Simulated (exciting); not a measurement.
# The Ta L₃ edge of LiTaF₆ from the Bethe–Salpeter equation

LiTaF₆ in the trigonal space group R3̄, with a = 5.169 Å and c = 13.578 Å. The absorbing Ta atom has six F at 1.91 Å as nearest neighbours. The Ta L₃ edge comes from the Bethe–Salpeter equation on LDA bands in exciting, an all-electron program, with 41 empty bands on 3 × 3 × 3 k-points and a Lorentzian half width of 2.44 eV. The legend names which part of the interaction between the excited electron and the core hole is kept.

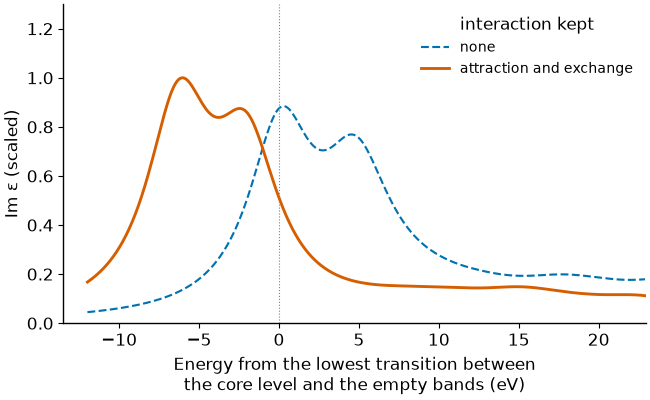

In the range drawn the curve without any interaction is highest at 0.3 eV, the one with the full interaction at −6.0 eV. Of the absorption drawn, the part below 3 eV rises from 45 to 76 %: the attraction between the electron and the hole moves weight down. The maxima at −6.0 and −2.5 eV lie under the onset: there the electron is bound to the core hole. On 27 k-points such energies aren't converged. Leaving out the exchange part of the interaction changes the curve by at most 1 % of its height. With 27 k-points the small features at higher energy aren't all real. Absolute edge energies aren't given, since Kohn–Sham levels miss them by far. Whether LiTaF₆ takes this structure at room conditions isn't tested here.

Unless a measurement is named, the values are calculated.

Wall times in the study that this comes from, which may hold more runs than are used here (exciting, LDA, LAPW, LiTaF6, 8 atoms, k-mesh 3×3×3), on shared hosts:

| run | empty bands | hardware | runs | wall time |
| --- | --- | --- | --- | --- |
| SCF | – | 4 MPI ranks of Intel Xeon 6975P-C (Granite Rapids) | 2 | 88 s to 1.7 min each |
| core-level BSE | 41 | 4 MPI ranks of Intel Xeon 6975P-C (Granite Rapids) | 1 | 26 min |
| independent-particle core spectrum, from stored matrix elements | 41 | 4 threads of Intel Xeon 6975P-C (Granite Rapids) | 1 | 3 s |
| core-level BSE without exchange, from stored matrix elements | 41 | 4 threads of Intel Xeon 6975P-C (Granite Rapids) | 1 | 62 s |

Each time is that of one step. Some steps read the files of earlier runs, which need not all be listed here.
